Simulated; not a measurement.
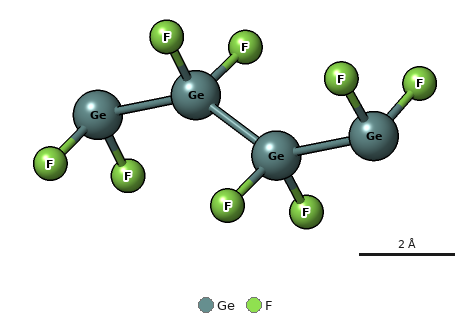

**Figure 1.** The input geometry (ball-and-stick view, seen at a tilt). Sticks mark near contacts.

Single-point calculation, with input and output: Ge4F8 (charge −1)

The run: single-point calculation of Ge4F8, charge −1, multiplicity 2. Method and program: UKS r2SCAN-D4/def2-SVP.

The geometry comes from this level: r2SCAN-D4/def2-SVP.

The input
```yaml
crystal:
  periodic: [false, false, false]
  atoms:
    - {symbol: Ge, position_ang: [-0.229435, -1.232402, 0.264568]}
    - {symbol: Ge, position_ang: [0.240011, 1.228153, -0.283598]}
    - {symbol: Ge, position_ang: [-0.892716, 3.327089, -1.385106]}
    - {symbol: Ge, position_ang: [0.890547, -3.329155, 1.383522]}
    - {symbol: F, position_ang: [1.411003, -2.633396, 2.928937]}
    - {symbol: F, position_ang: [-0.750346, -1.866712, -1.297632]}
    - {symbol: F, position_ang: [-1.792431, -1.156833, 1.080224]}
    - {symbol: F, position_ang: [0.807820, 1.870896, 1.258549]}
    - {symbol: F, position_ang: [2.472157, -3.323540, 0.582622]}
    - {symbol: F, position_ang: [-1.506885, 2.619548, -2.890045]}
    - {symbol: F, position_ang: [1.780197, 1.130982, -1.139416]}
    - {symbol: F, position_ang: [-2.429912, 3.365380, -0.502625]}
basis:
  gaussian: {orbitals: def2-SVP, initial_orbitals: start.molden}
total_charge: -1
magnetization: {spin_polarized: true, initial_magnetization: 1}
hamiltonian: {xc: r2scan, dispersion: d4}
scf: {omitted_lower_state_checks: [starts]}
output: {orbitals: {seedname: orbitals}}
```

Hardware: 4 threads of Arm Neoverse V2, 23 GiB of memory available, shared host.

Command:
```bash
dft run in.yaml --threads 4 --pin off --events-out ev --progress --plain --max-ram 6963MiB
```

Output
```
Functional definition: r2SCAN
  name "r2SCAN"
  cite "Furness, Kaplan, Ning, Perdew & Sun, J. Phys. Chem. Lett. 11, 8208 (2020) doi:10.1021/acs.jpclett.0c02405"
  cite "Furness, Kaplan, Ning, Perdew & Sun, J. Phys. Chem. Lett. 11, 9248 (2020) doi:10.1021/acs.jpclett.0c03077"
  parent r2scan
  parameter k0 = 0.174
  parameter k1 = 0.065
  parameter a1 = 4.9479
  exchange = r2scan_x(k0 = k0, k1 = k1, a1 = a1)
  correlation = r2scan_c
these checks for a lower state are left out or cut short: starts
2588 factors; their error is unknown
mean field evaluation 1: about -247764.6431 eV, gradient 5.3e0 eV
mean field evaluation 2: about -247764.7545 eV, gradient 1.2e-1 eV
mean field evaluation 4: about -247764.5756 eV, gradient 5.5e-4 eV
mean field -247764.57558857 eV, -9105.1802120188 hartree, gradient 1.3e-5 eV, S^2 0.769959; 0 other end points of the search recorded, 0 dependent functions left out
reference -247764.57560472 eV, -9105.1802126121 hartree; 101, 100 occupied and 139, 140 virtual orbitals, 2588 factors
Total energy: -247764.68952390 eV, -9105.1843990648 hartree
Checks for a lower state left out: starts
```

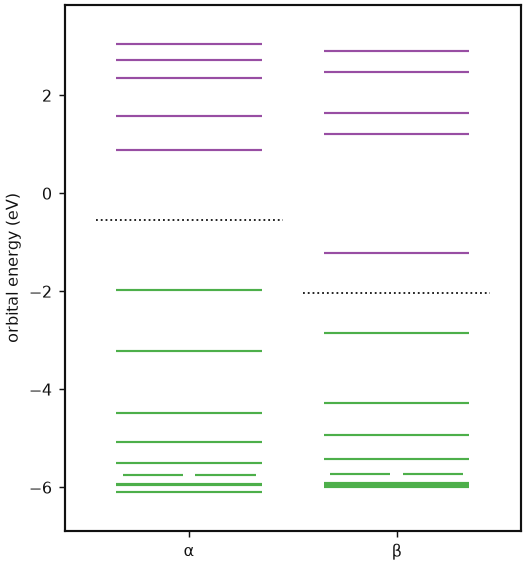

**Figure 2.** Orbital energies near the frontier for α and β spins; the dotted line parts filled from empty levels, and levels within 0.02 eV of each other stand side by side. α: highest filled −1.98 eV, lowest empty 0.88 eV, 2.86 eV apart; β: highest filled −2.85 eV, lowest empty −1.21 eV, 1.64 eV apart.

Key numbers

```tsv
quantity	value
outcome	converged
total energy	−247764.6895 eV
mean-field energy	−247764.5756 eV
dispersion energy	−0.1139 eV
⟨S²⟩	0.770
SCF solution under orbital rotations	stable
HOMO (either spin)	−1.98 eV
LUMO (either spin)	−1.21 eV
wall time	20 s (CPU time 76 s)
peak memory	0.68 GiB
```
